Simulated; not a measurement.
# V_O in MgO: formation energy and charge states

An O vacancy (V_O) in MgO (Fm3̄m), in a supercell of 54 atoms, by PBEsol. Zero on the horizontal axis is the valence edge.

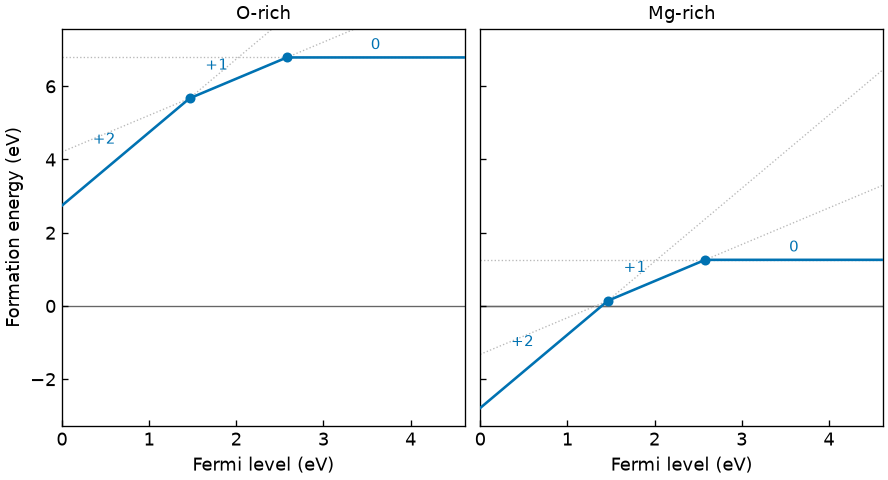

As the Fermi level rises through the gap, the lowest state goes +2 → +1 → 0. The transition levels are ε(+2/+1) = 1.47 eV and ε(+1/0) = 2.58 eV, counted from the valence edge. Going from O-rich to Mg-rich conditions lowers all formation energies by 5.53 eV and leaves the transition levels where they are. Dotted lines continue the other charge states. Under Mg-rich conditions the energy falls below zero for some positions of the Fermi level, where the crystal would take up the defect by itself. Each limit is set by that element alone; where another compound of these elements is stable, the true range is narrower. Charge states from +2 to 0 were run. The corrections for finite cell size reach 0.65 eV. PBEsol gives a gap of 4.62 eV, probably less than the measured one, and it can misplace deep levels by an eV or more.

Unless a measurement is named, the values are calculated.

Wall times in the study that this comes from, which may hold more runs than are used here, all on 4 threads of Arm Neoverse V1, shared host:

| run | level | formula | atoms | charge | k-mesh | cutoff | runs | wall time |
| --- | --- | --- | --- | --- | --- | --- | --- | --- |
| relaxation of atoms | PBEsol | Mg27O26 | 53 | 0 | 1×1×1 | 420 eV | 1 | 14 s |
| relaxation of atoms | PBEsol, spin-polarised | Mg27O26 | 53 | +1 | 1×1×1 | 420 eV | 1 | 26 s |
| relaxation of atoms | PBEsol | Mg27O26 | 53 | +2 | 1×1×1 | 420 eV | 1 | 16 s |
| SCF and bands | PBEsol | MgO | 2 | 0 | 3×3×3 | 420 eV | 1 | 0.51 s |
| SCF, from a saved state | PBEsol | Mg27O26 | 53 | 0 | 2×2×2 | 420 eV | 3 | 10 to 38 s each |
| SCF and fields at the nuclei, from a saved state | PBEsol, spin-polarised | Mg27O26 | 53 | +1 | 2×2×2 | 420 eV | 1 | 29 s |
| SCF, from a saved state | PBEsol | Mg27O26 | 53 | +2 | 2×2×2 | 420 eV | 1 | 33 s |
| SCF and bands | PBEsol | MgO | 2 | 0 | 6×6×6 | 420 eV | 1 | 0.66 s |
| place-levels (post-processing) | PBEsol | Mg27O26 | 53 | 0 | – | – | 1 | 0.31 s |

Each time is that of one step. Some steps read the files of earlier runs, which need not all be listed here.
